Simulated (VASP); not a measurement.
# The band structure of AlN, by element

AlN, hexagonal, space group P6₃mc (No. 186), a = 3.111 Å and c = 4.978 Å. Computed with r²SCAN in VASP (a plane-wave cutoff of 460 eV and 8 × 8 × 4 k-points). The size of the dots shows how much of each state lies on each element, as shares of the weight projected on atoms.

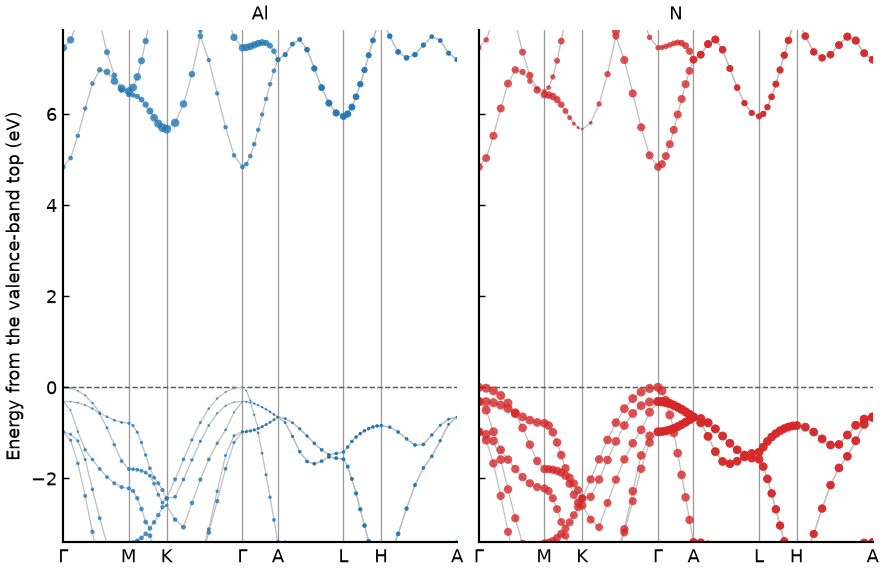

At the valence-band top, at Γ, 97 % of the weight lies on N and 3 % on Al. At the conduction-band bottom, at Γ, 73 % of the weight lies on N and 27 % on Al. Both band edges lie at Γ on this path. The smallest gap on the path, 4.84 eV, is a vertical one to within 0.01 eV.

Measured cost: 99 s on 4 MPI ranks of AMD EPYC 7R43 (Zen 3), shared host (VASP, SCF and bands, r2SCAN, AlN, 4 atoms, k-mesh 8×8×4, cutoff 460 eV).
